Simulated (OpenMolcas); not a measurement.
# Rh²⁺ among point charges: CASSCF and CASPT2 levels and susceptibility

How does a field of 2 point charges split the states of Rh²⁺, and what χT follows?

The numbers are computed with OpenMolcas 26.06 (state-averaged CASSCF and CASPT2, spin-orbit coupling by RASSI with atomic mean-field integrals), except any that are marked as measured or tabulated.

## Step 1: Starting point

| Item | Value |
| --- | --- |
| Species | Rh²⁺ (rhodium, Z = 45, 43 electrons) |
| Basis | ANO-RCC-VDZP [6s5p3d1f], 43 functions |
| Scalar Hamiltonian | DKH2, point nucleus |
| Inactive shells | 1s 2s 2p 3s 3p 3d 4s 4p |
| Active space | 7 electrons in 5 orbitals (4d) |
| Some configurations of this space | 4d7 |
| Orbitals | optimised for each spin and parity, averaged over all roots |

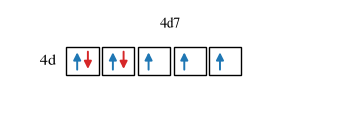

Occupation of the outer shells (arrows by Hund's rule).

The ion sits among 2 point charges of -1 e arranged as a linear pair (D∞h), 2.08 Å from the ion.

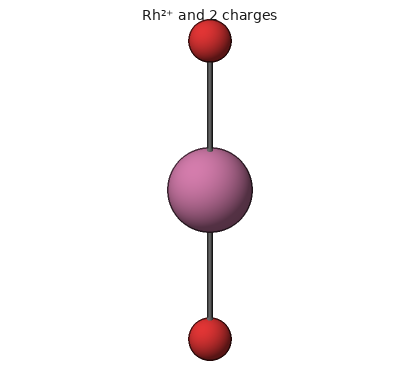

The ion and the point charges (red).

The work runs as a chain of OpenMolcas steps in one folder; each step below is one input file. Labels, J, g values, rates, χT and fits are worked out afterwards by a script from the matrices that RASSI stores. The input lists half of the charges; inversion (Group=XYZ) makes the rest.

## Step 2: Basis and integrals

Contents of a.inp:

```
&GATEWAY
Coord
1

Rh 0.0 0.0 0.0
Basis=ANO-RCC-VDZP
Group=XYZ
NoMove
AngMom=0.0 0.0 0.0
AMFI
XField
1 Angstrom 0
0.000000 0.000000 2.080000 -1.000000
&SEWARD
```

What it wrote:

```text
Basis set label: RH.ANO-RCC...6S5P3D1F.

      Electronic valence basis set:
      ------------------
      Associated Effective Charge  45.000000 au
      Associated Actual Charge     45.000000 au
      Nuclear Model: Point charge

      Shell  nPrim  nBasis  Cartesian Spherical Contaminant
         s      21       6        X
         p      18       5        X
         d      13       3                 X
         f       6       1                 X
                  Relativistic Douglas-Kroll-Hess integrals:
                    - DKH order of Hamiltonian: 2
                    - DKH order of Properties : 0
                  Atomic mean-field integrals
```

## Step 3: Reference wave functions, quartets of even parity, 10 roots

Contents of a.inp:

```
&RASSCF
FileOrb=start.orb
Symmetry=1
Spin=4
nActEl=7 0 0
Inactive=9 9
Ras2=5 0
CIRoot=10 10 1
SDav=10
CIMx=300
Iter=120 100
PrWF=0.3
OrbListing=Nothing
MaxOrb=0
>>> COPY $Project.JobIph JOB001
```

start.orb holds the contracted functions of the basis, ordered by shell, or the orbitals of the step before.

What it wrote, shortened:

```text
[...]
      Number of active orbitals                  5
[...]
      Spin quantum number                      1.5
[...]
      Active orbitals                            5   0
[...]
      Number of CSFs                            10
      Number of root(s) required                10
[...]
      Convergence after 10 iterations
[...]
      Natural orbitals and occupation numbers for root  1
      sym 1:   1.500000   1.500000   1.000000   1.500000   1.500000
      Natural orbitals and occupation numbers for root  2
      sym 1:   1.500000   1.500000   1.000000   1.500000   1.500000
      Natural orbitals and occupation numbers for root  3
      sym 1:   1.658897   1.341103   1.000000   1.658897   1.341103
::    RASSCF root number  1 Total energy:  -4780.65014100
::    RASSCF root number  2 Total energy:  -4780.65014100
::    RASSCF root number  3 Total energy:  -4780.64554595
[...]
::    RASSCF root number  7 Total energy:  -4780.63473602
::    RASSCF root number  8 Total energy:  -4780.59452200
::    RASSCF root number  9 Total energy:  -4780.55939784
::    RASSCF root number 10 Total energy:  -4780.55939784
```

## Step 4: CASSCF: doublets of even parity, 40 roots

Contents of a.inp:

```
&RASSCF
FileOrb=start.orb
Symmetry=1
Spin=2
nActEl=7 0 0
Inactive=9 9
Ras2=5 0
CIRoot=40 40 1
SDav=40
CIMx=300
Iter=120 100
PrWF=0.3
OrbListing=Nothing
MaxOrb=0
>>> COPY $Project.JobIph JOB002
```

What it wrote, shortened:

```text
[...]
      Number of active orbitals                  5
[...]
      Spin quantum number                      0.5
[...]
      Active orbitals                            5   0
[...]
      Number of CSFs                            40
      Number of root(s) required                40
[...]
      Convergence after  7 iterations
[...]
      Natural orbitals and occupation numbers for root  1
      sym 1:   1.081874   1.869699   0.315285   1.869699   1.863444
      Natural orbitals and occupation numbers for root  2
      sym 1:   1.863444   1.869699   0.315285   1.869699   1.081874
      Natural orbitals and occupation numbers for root  3
      sym 1:   1.225305   1.706304   0.622231   1.757617   1.688543
::    RASSCF root number  1 Total energy:  -4780.58858069
::    RASSCF root number  2 Total energy:  -4780.58858069
::    RASSCF root number  3 Total energy:  -4780.58846178
[...]
::    RASSCF root number 27 Total energy:  -4780.52545204
::    RASSCF root number 28 Total energy:  -4780.52545204
::    RASSCF root number 29 Total energy:  -4780.49352276
::    RASSCF root number 30 Total energy:  -4780.48970140
```

## Step 5: State interaction with spin-orbit coupling

Contents of a.inp:

```
&RASSI
NrOfJobIphs=2 10 40
1 2 3 4 5 6 7 8 9 10
1 2 3 4 5 6 7 8 9 10 11 12 13 14 15 16 17 18 19 20 21 22 23 24 25 26 27
28 29 30 31 32 33 34 35 36 37 38 39 40
IphNames
JOB001
JOB002
EJob
SpinOrbit
DIPRint=1.0
SOCoupling=1000.0
Subsets=2
Property=9
'ANGMOM' 1 'ANGMOM' 2 'ANGMOM' 3 'MLTPL  1' 1 'MLTPL  1' 2 'MLTPL  1' 3
'AMFI' 1 'AMFI' 2 'AMFI' 3
SOProperty=3
'ANGMOM' 1 'ANGMOM' 2 'ANGMOM' 3
```

What it wrote:

```text
SPIN-FREE ENERGIES:
  (Shifted by EMIN (a.u.) =      -4780.6501410003)

 SF State       Relative EMIN(au)   Rel lowest level(eV)    D:o, cm**(-1)      L_eff

     1             0.0000000000        0.0000000000              0.0000         3.0
     2             0.0000000000        0.0000000000              0.0000         3.0
     3             0.0045950461        0.1250375750           1008.4961         2.7
     4             0.0110472661        0.3006114236           2424.5946         2.9
     5             0.0110472661        0.3006114236           2424.5946         2.9
     6             0.0154049810        0.4191908884           3381.0025         3.0
     7             0.0154049810        0.4191908884           3381.0025         3.0
     8             0.0556189968        1.5134700042          12206.9588         1.6
    11             0.0615603067        1.6751412819          13510.9256         4.0
    12             0.0615603067        1.6751412819          13510.9256         4.0
    13             0.0616792246        1.6783772031          13537.0251         4.1
    14             0.0616792246        1.6783772031          13537.0251         4.1
    15             0.0665918441        1.8120563900          14615.2204         3.9
    16             0.0692756773        1.8850872124          15204.2537         4.7
    17             0.0708988074        1.9292548317          15560.4896         4.2
    18             0.0708988074        1.9292548317          15560.4896         4.2
    19             0.0730408560        1.9875429442          16030.6149         3.8
    20             0.0730408560        1.9875429442          16030.6149         3.8
    21             0.0787409810        2.1426512472          17281.6478         4.0
    22             0.0787409810        2.1426512472          17281.6478         4.0
    23             0.0841342656        2.2894099976          18465.3369         2.8
    24             0.0841342656        2.2894099976          18465.3369         2.8
    25             0.0844259901        2.2973482260          18529.3631         4.1
    26             0.0844259901        2.2973482260          18529.3631         4.1
     9             0.0907431645        2.4692472970          19915.8226         1.2
    10             0.0907431645        2.4692472970          19915.8226         1.2
    27             0.0938656571        2.5542146507          20601.1305         4.7
    28             0.0938656571        2.5542146507          20601.1305         4.7
    29             0.0945592448        2.5730881334          20753.3554         3.3
    30             0.0945592448        2.5730881334          20753.3554         3.3
    31             0.1063220553        2.8931705140          23334.9939         1.5
    32             0.1073530375        2.9212249689          23561.2683         4.9
    33             0.1073530375        2.9212249689          23561.2683         4.9
    34             0.1075288545        2.9260091928          23599.8557         2.3
    35             0.1075288545        2.9260091928          23599.8557         2.3
    36             0.1149678073        3.1284334115          25232.5171         2.0
    37             0.1246889636        3.3929595493          27366.0643         5.0
    38             0.1246889636        3.3929595493          27366.0643         5.0
    39             0.1566182420        4.2617994775          34373.7309         3.1
    40             0.1604396030        4.3657840076          35212.4227         3.1
Eigenvalues of complex Hamiltonian:
   -----------------------------------
  (Shifted by EMIN (a.u.) =      -4780.6501410003)

 SO State       Relative EMIN(au)   Rel lowest level(eV)    D:o, cm**(-1)     J-value

     1            -0.0098986210        0.0000000000              0.0000         1.7
     2            -0.0098986210        0.0000000000              0.0000         1.7
     3            -0.0051682653        0.1287195376           1038.1931         2.6
     4            -0.0051682653        0.1287195376           1038.1931         2.6
     5            -0.0021424633        0.2110558032           1702.2799         4.2
     6            -0.0021424633        0.2110558032           1702.2799         4.2
     7            -0.0010585944        0.2405493804           1940.1616         3.9
     8            -0.0010585944        0.2405493804           1940.1616         3.9
     9            -0.0008750274        0.2455444906           1980.4499         3.2
    10            -0.0008750274        0.2455444906           1980.4499         3.2
    11             0.0055061207        0.4191843788           3380.9500         2.9
    12             0.0055061207        0.4191843788           3380.9500         2.9
    13             0.0056069590        0.4219283284           3403.0815         2.5
    14             0.0056069590        0.4219283284           3403.0815         2.5
    15             0.0101183831        0.5446904300           4393.2246         2.1
    16             0.0101183831        0.5446904300           4393.2246         2.1
    17             0.0102162232        0.5473527969           4414.6980         2.4
    18             0.0102162232        0.5473527969           4414.6980         2.4
    19             0.0106811015        0.5600027800           4516.7270         3.3
    20             0.0106811015        0.5600027800           4516.7270         3.3
    21             0.0159770529        0.7041129582           5679.0540         2.2
    22             0.0159770529        0.7041129582           5679.0540         2.2
    23             0.0169125794        0.7295699320           5884.3783         1.8
    24             0.0169125794        0.7295699320           5884.3783         1.8
    25             0.0208143888        0.8357435724           6740.7265         1.7
    26             0.0208143888        0.8357435724           6740.7265         1.7
    27             0.0224427483        0.8800534930           7098.1101         1.9
    28             0.0224427483        0.8800534930           7098.1101         1.9
    29             0.0521293358        1.6878666925          13613.5630         2.1
    30             0.0521293358        1.6878666925          13613.5630         2.1
    31             0.0535689854        1.7270415531          13929.5295         2.4
    32             0.0535689854        1.7270415531          13929.5295         2.4
    33             0.0553732274        1.7761374799          14325.5149         4.0
    34             0.0553732274        1.7761374799          14325.5149         4.0
    35             0.0562576360        1.8002034621          14519.6201         3.7
    36             0.0562576360        1.8002034621          14519.6201         3.7
    37             0.0602148048        1.9078835124          15388.1183         4.5
    38             0.0602148048        1.9078835124          15388.1183         4.5
    39             0.0629990238        1.9836459715          15999.1837         4.1
    40             0.0629990238        1.9836459715          15999.1837         4.1
    41             0.0652095186        2.0437965976          16484.3313         3.2
Weights of the five most important spin-orbit-free states for each spin-orbit state.

 SO State  Total energy (au)           Spin-free states, spin, and weights
 -------------------------------------------------------------------------------------------------------
    1        -0.009899       1 1.5  0.4945    2 1.5  0.4945   26 0.5  0.0053   25 0.5  0.0053   33 0.5  0.0002
    2        -0.009899       1 1.5  0.4945    2 1.5  0.4945   26 0.5  0.0053   25 0.5  0.0053   33 0.5  0.0002
    3        -0.005168       1 1.5  0.4427    2 1.5  0.4427    7 1.5  0.0518    6 1.5  0.0518   18 0.5  0.0036
    4        -0.005168       2 1.5  0.4427    1 1.5  0.4427    7 1.5  0.0518    6 1.5  0.0518   18 0.5  0.0036
    5        -0.002142       3 1.5  0.6594    5 1.5  0.1524    4 1.5  0.1524   15 0.5  0.0114    6 1.5  0.0076
    6        -0.002142       3 1.5  0.6594    5 1.5  0.1524    4 1.5  0.1524   15 0.5  0.0114    6 1.5  0.0076
    7        -0.001059       3 1.5  0.5507    4 1.5  0.1650    5 1.5  0.1650    7 1.5  0.0341    6 1.5  0.0341
    8        -0.001059       3 1.5  0.5507    4 1.5  0.1650    5 1.5  0.1650    7 1.5  0.0341    6 1.5  0.0341
    9        -0.000875       2 1.5  0.3216    1 1.5  0.3216    6 1.5  0.1019    7 1.5  0.1019    4 1.5  0.0668
   10        -0.000875       2 1.5  0.3216    1 1.5  0.3216    6 1.5  0.1019    7 1.5  0.1019    4 1.5  0.0668
   11         0.005506       5 1.5  0.3191    4 1.5  0.3191    2 1.5  0.1390    1 1.5  0.1390    7 1.5  0.0363
   12         0.005506       5 1.5  0.3191    4 1.5  0.3191    1 1.5  0.1390    2 1.5  0.1390    7 1.5  0.0363
```

These steps took 11 s in all on 1 thread, shared host.

States without spin-orbit coupling:

```csv
state,degeneracy,E (cm-1),free-ion L (%)
4Phi,2,0,F (100)
4Sigma,1,1008,F (79)
4Pi,2,2425,F (93)
4Delta,2,3381,F (100)
4Sigma,1,12207,P (79)
2Delta,2,13511,G (71)
2Pi,2,13537,G (53)
2Sigma,1,14615,G (98)
2Sigma,1,15204,H (86)
2Phi,2,15560,G (83)
2Pi,2,16031,G (43)
2Delta,2,17282,H (56)
2Pi,2,18465,P (59)
2Gamma,2,18529,G (93)
4Pi,2,19916,P (93)
2Phi,2,20601,H (79)
2Delta,2,20753,D (55)
2Sigma,1,23335,P (91)
2Gamma,2,23561,H (93)
2Pi,2,23600,D (81)
2Sigma,1,25233,D (100)
2H,2,27366,H (100)
2Sigma,1,34374,F (87)
2Delta,2,35212,F (80)
```

With spin-orbit coupling:

```tsv
E (cm-1)	Degeneracy	2S+1	g
0.0	2	4	0.00 0.00 11.98
1038	2	4	0.00 0.00 8.20
1702	2	4	1.71 6.32 6.32
1940	2	4	0.00 0.00 4.85
1980	2	4	0.00 0.00 4.97
3381	2	4	0.00 0.00 6.72
3403	2	4	0.00 0.00 1.30
4393	2	4	0.00 0.00 9.77
4415	2	4	0.00 0.00 3.43
4517	2	4	0.89 4.59 4.59
5679	2	4	2.81 2.81 2.89
5884	2	4	0.00 0.00 6.28
6741	2	4	0.00 0.00 2.44
7098	2	4	0.40 0.40 1.47
13614	2	4	0.00 0.00 5.43
13930	2	4	1.92 3.94 3.94
14326	2	2	0.00 0.00 3.94
14520	2	2	0.00 0.00 5.97
15388	2	2	1.29 2.41 2.41
15999	2	2	0.79 1.88 1.88
16484	2	2	0.00 0.00 7.98
16781	2	2	0.00 0.00 2.83
18336	2	2	0.00 0.00 4.83
18492	2	2	0.58 0.58 1.13
```

The table of states holds 24 of 29 computed; the rest, higher up, is left out. Principal g values are given for doublets only; a zero marks a field direction without first-order Zeeman splitting.

Powder χT (cm³ K/mol): 4.49 at 2 K, 4.50 at 5 K, 4.50 at 10 K, 4.52 at 20 K, 4.56 at 50 K, 4.63 at 100 K, 4.70 at 150 K, 4.77 at 200 K, 4.84 at 250 K, 4.89 at 300 K.

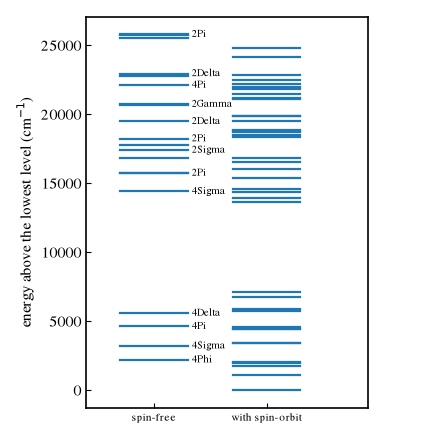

The states in the field without (left) and with (right) spin-orbit coupling.

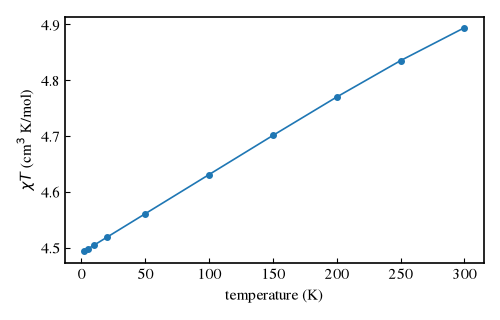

χT against temperature.

(Part 1 of 2 ends here.)
